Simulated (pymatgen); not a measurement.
# AgI: X-ray and neutron lines compared

AgI in the tetragonal space group P4/nmm, a = 4.580 Å and c = 6.000 Å. The two patterns below are simulations from the same structure, for Cu Kα radiation (1.5418 Å) and neutrons of 1.909 Å (without magnetic scattering). The axis Q = 4π sin θ/λ doesn’t depend on the wavelength, so lines of the same planes stand at the same place.

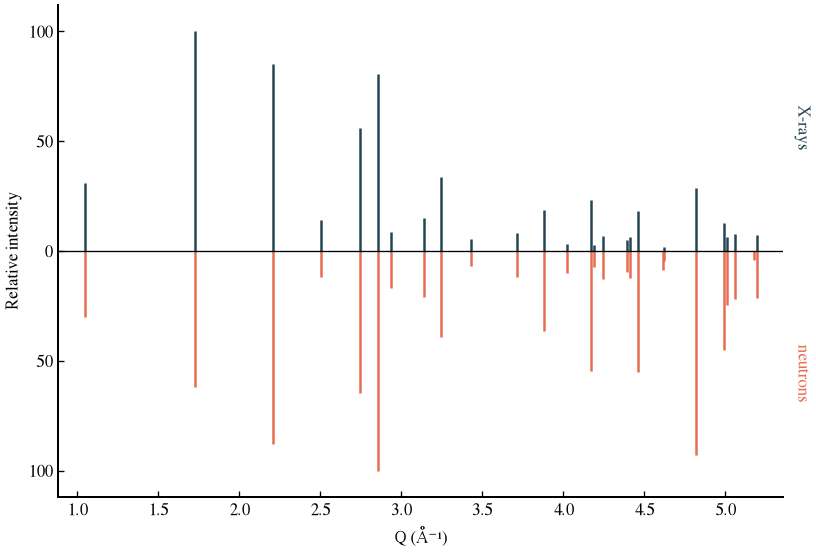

In the range that both cover, (101) (d = 3.641 Å) is the strongest line with X-rays and (112) (d = 2.201 Å) with neutrons. (312) goes from 28 % with X-rays to 93 % with neutrons. (101) goes from 100 % with X-rays to 62 % with neutrons. X-rays scatter from electrons, so I with 53 of them outweighs Ag with 47, and the atoms' scattering falls off towards high Q. Neutrons scatter from nuclei, without such a fall-off, and with scattering lengths that have nothing to do with the number of electrons: 5.3 fm for I and 5.9 fm for Ag. Both patterns are scaled to their strongest line in the range shown; lines under about 2 % are missing.

Measured cost of the runs behind these results (pymatgen, AgI), all on 1 thread of Arm Neoverse V1, shared host:

| run | wall time |
| --- | --- |
| X-ray powder pattern | 1.8 s |
| neutron powder pattern | 1.6 s |
